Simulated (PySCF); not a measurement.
Single-point calculation of CH4N2S

CH4N2S, SMILES NC(N)=S, computed with BHLYP/def2-SVPD, RKS (PySCF 2.14.0).

The geometry comes from this level: PBE0-D4/def2-TZVP.

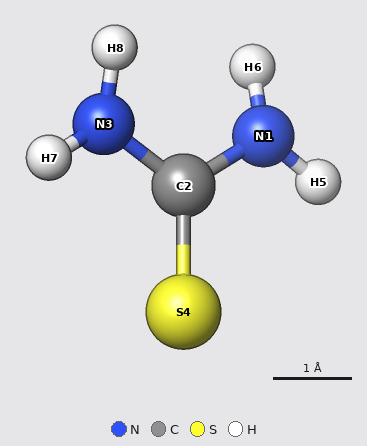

*The structure as given in the input (ball-and-stick view, seen at a tilt; atoms are numbered from 1 in the order of the input).*

**Input (run.py)**
```python
from pyscf import gto, dft

mol = gto.Mole()
mol.atom = '''
N      0.262993     2.125356    -0.594905
C     -0.398997    -0.346859    -0.660932
N      0.237123    -1.690606     1.423342
S     -1.874363    -1.629435    -3.104820
H     -0.419670     3.195527    -2.006341
H      0.585059     2.988054     1.069755
H     -0.009316    -3.568464     1.295691
H      1.617209    -1.073591     2.578210
'''
mol.unit = 'bohr'
mol.basis = 'def2-svpd'
mol.charge = 0
mol.max_memory = 1860
mol.verbose = 4
mol.build()

ks = dft.RKS(mol, xc='bhandhlyp')
ks.grids.level = 5
ks.conv_tol = 1e-10
ks.kernel()
if not ks.converged:
    ks = ks.newton().run(ks.mo_coeff, ks.mo_occ)

etot = ks.e_tot
print('E = %.10f Eh' % etot)
```

Hardware: 1 thread of Intel Xeon @ 2.70GHz, 189 GiB of memory available, shared host.

Run as:
```bash
OMP_NUM_THREADS=1 python run.py
```

**The program's output**
```
PySCF version 2.14.0

[INPUT] num. atoms = 8
[INPUT] num. electrons = 40
[INPUT] charge = 0
[INPUT] spin (= nelec alpha-beta = 2S) = 0
[INPUT] symmetry False subgroup None
[INPUT] Mole.unit = bohr
[INPUT] Symbol           X                Y                Z      unit          X                Y                Z       unit  Magmom
[INPUT]  1 N      0.139169902231   1.124689960292  -0.314810168662 AA    0.262993000000   2.125356000000  -0.594905000000 Bohr   0.0
[INPUT]  2 C     -0.211140119625  -0.183549878203  -0.349750152368 AA   -0.398997000000  -0.346859000000  -0.660932000000 Bohr   0.0
[INPUT]  3 N      0.125480087785  -0.894630167845   0.753200149745 AA    0.237123000000  -1.690606000000   1.423342000000 Bohr   0.0
[INPUT]  4 S     -0.991870184592  -0.862259868675  -1.642999988009 AA   -1.874363000000  -1.629435000000  -3.104820000000 Bohr   0.0
[INPUT]  5 H     -0.222079800107   1.691000065280  -1.061709934534 AA   -0.419670000000   3.195527000000  -2.006341000000 Bohr   0.0
[INPUT]  6 H      0.309599889844   1.581210081798   0.566089967268 AA    0.585059000000   2.988054000000   1.069755000000 Bohr   0.0
[INPUT]  7 H     -0.004929814897  -1.888349826788   0.685650149594 AA   -0.009316000000  -3.568464000000   1.295691000000 Bohr   0.0
[INPUT]  8 H      0.855790148095  -0.568119891049   1.364329976966 AA    1.617209000000  -1.073591000000   2.578210000000 Bohr   0.0

nuclear repulsion = 158.226578258256
number of shells = 51
number of NR pGTOs = 175
number of NR cGTOs = 119
basis = def2-svpd
ecp = {}

******** <class 'pyscf.dft.rks.RKS'> ********
method = RKS
initial guess = minao
damping factor = 0
level_shift factor = 0
DIIS = <class 'pyscf.scf.diis.CDIIS'>
diis_start_cycle = 1
diis_space = 8
diis_damp = 0
SCF conv_tol = 1e-10
SCF conv_tol_grad = None
SCF max_cycles = 50
direct_scf = True
direct_scf_tol = 1e-13
XC library pyscf.dft.libxc version 7.0.0
    S. Lehtola, C. Steigemann, M. J.T. Oliveira, and M. A.L. Marques.,  SoftwareX 7, 1–5 (2018)
XC functionals = bhandhlyp
    Defined through Gaussian implementation.
radial grids:
    Treutler-Ahlrichs [JCP 102, 346 (1995); DOI:10.1063/1.469408] (M4) radial grids

becke partition: Becke, JCP 88, 2547 (1988); DOI:10.1063/1.454033
pruning grids: <function nwchem_prune>
grids dens level: 5
symmetrized grids: False
atomic radii adjust function: <function treutler_atomic_radii_adjust>
small_rho_cutoff = 0
Set gradient conv threshold to 1e-05
Initial guess from minao.
tot grids = 264416
init E= -548.510119792375
  HOMO = -0.291578193827165  LUMO = -0.0257313487266644  gap/eV = 7.23406
cycle= 1 E= -547.847095875848  delta_E= 0.663  |g|= 0.453  |ddm|= 3.89
  HOMO = -0.197633334523669  LUMO = -0.00158703683230987  gap/eV = 5.33469
cycle= 2 E= -547.835217421796  delta_E= 0.0119  |g|= 0.531  |ddm|= 1.48
  HOMO = -0.255721536894005  LUMO = 0.0253080528690841  gap/eV = 7.64720
cycle= 3 E= -547.913678191793  delta_E= -0.0785  |g|= 0.0776  |ddm|= 0.801
  HOMO = -0.266301116040239  LUMO = 0.0177716642098091  gap/eV = 7.73001
cycle= 4 E= -547.9150384251  delta_E= -0.00136  |g|= 0.0266  |ddm|= 0.115
  HOMO = -0.264778812814168  LUMO = 0.021530585324534  gap/eV = 7.79088
cycle= 5 E= -547.915202937031  delta_E= -0.000165  |g|= 0.00542  |ddm|= 0.0567
  HOMO = -0.263620890893403  LUMO = 0.0220122631351871  gap/eV = 7.77247
cycle= 6 E= -547.915211349715  delta_E= -8.41e-06  |g|= 0.00192  |ddm|= 0.0106
  HOMO = -0.263987185412909  LUMO = 0.0218147033751097  gap/eV = 7.77707
cycle= 7 E= -547.915212446301  delta_E= -1.1e-06  |g|= 0.000284  |ddm|= 0.00453
  HOMO = -0.263951411139578  LUMO = 0.0218490300052974  gap/eV = 7.77703
cycle= 8 E= -547.915212496157  delta_E= -4.99e-08  |g|= 8.05e-05  |ddm|= 0.000868
  HOMO = -0.263962420700811  LUMO = 0.0218484691792362  gap/eV = 7.77731
cycle= 9 E= -547.915212499419  delta_E= -3.26e-09  |g|= 1.38e-05  |ddm|= 0.000259
  HOMO = -0.263963707485539  LUMO = 0.0218484565504737  gap/eV = 7.77735
cycle= 10 E= -547.915212499534  delta_E= -1.15e-10  |g|= 3.48e-06  |ddm|= 3.94e-05
  HOMO = -0.263963785467876  LUMO = 0.0218485708606555  gap/eV = 7.77735
cycle= 11 E= -547.915212499551  delta_E= -1.71e-11  |g|= 1.13e-06  |ddm|= 1.5e-05
  HOMO = -0.263963820191229  LUMO = 0.0218485167936757  gap/eV = 7.77735
```

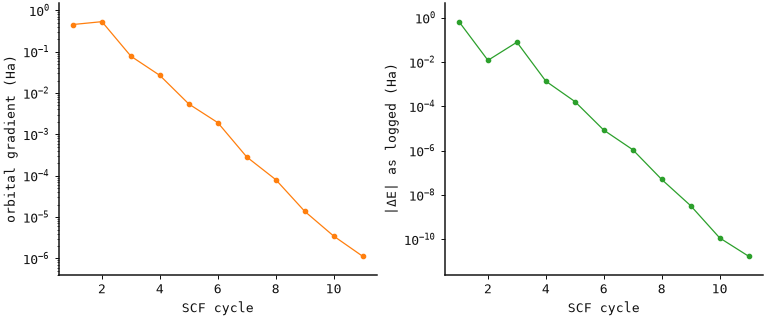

*Convergence of the self-consistent field: orbital gradient and size of the energy change against the SCF cycle.*

The residual falls almost steadily, with no more than small rises.

```
Extra cycle  E= -547.915212499552  delta_E= -1.14e-12  |g|= 5.97e-07  |ddm|= 5e-06
converged SCF energy = -547.915212499552
E = -547.9152124996 Eh
```

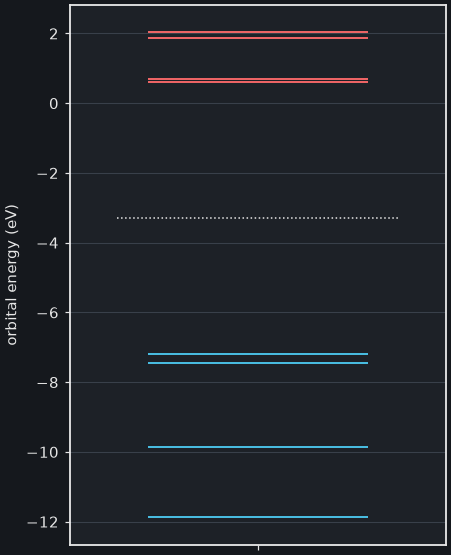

*Orbital energies near the frontier; the dotted line parts filled from empty levels, and levels within 0.02 eV of each other stand side by side.*

Highest filled −7.18 eV, lowest empty 0.59 eV, 7.77 eV apart.

**Results in brief**

- outcome: converged
- total energy: −547.915212 hartree
- basis functions: 119
- HOMO: −7.18 eV
- LUMO: 0.59 eV
- dipole moment: 5.16 D
- wall time: 37 s
- peak memory: 0.65 GiB
